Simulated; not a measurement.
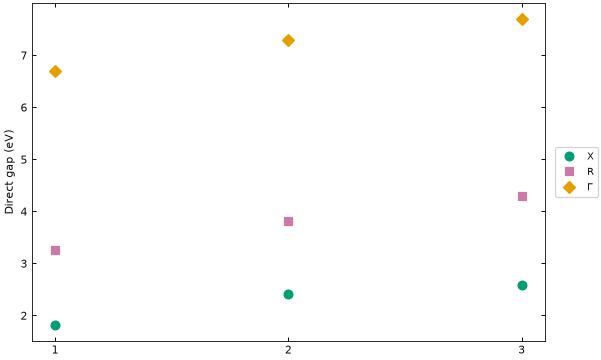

Direct gap at each named k point, by several methods on one cell of CsCl-type TlI, space group Pm-3m, 2 atoms in the cell; cubic a = 4.198 Å. All runs are without spin-orbit coupling and carry no moments. The smallest gap is indirect or lies off these points.

Q: Which column is which method? They are r2SCAN, HSE06 and LDA.

A: 1 is LDA; 2 is r2SCAN; 3 is HSE06.

| method | program | X (eV) | R (eV) | Γ (eV) |
| --- | --- | --- | --- | --- |
| LDA | LAPW | 1.81 | 3.25 | 6.69 |
| r2SCAN | LAPW | 2.42 | 3.81 | 7.29 |
| HSE06 | unnamed code | 2.59 | 4.30 | 7.70 |

Settings. LDA: all-electron LAPW, 6×6×6 k mesh, Fermi-Dirac smearing of 0.05 eV. r2SCAN: all-electron LAPW, 6×6×6 k mesh, Fermi-Dirac smearing of 0.05 eV. HSE06: built-in PAW, 4×4×4 k mesh, 420 eV cutoff, Fermi-Dirac smearing of 0.05 eV.

These are three of the 14 methods that were run on this cell. The runs come from different bases and meshes, which adds differences of its own. Spin-orbit coupling is left out, which matters for Tl and I. HSE06: the PAW data sets were made with another functional. HSE06: the k mesh is thin for exact exchange. Over all k points computed the smallest gap is 1.47 eV in LDA, 1.96 eV in r2SCAN and 2.25 eV in HSE06, from the valence top at a point off the named ones to the conduction bottom at R in LDA.

Wall times with 2 atoms in the input: LDA single point, 4 s on one thread of Intel Xeon Platinum 8488C (Sapphire Rapids); r2SCAN single point, 6.3 s on one thread of Intel Xeon Platinum 8488C (Sapphire Rapids); HSE06 band structure, 20 s on one NVIDIA H100 GPU, with 2 threads of AMD EPYC 7R13 (Zen 3). Each time covers all that its run computed. The hosts were shared, and the program was a development build.
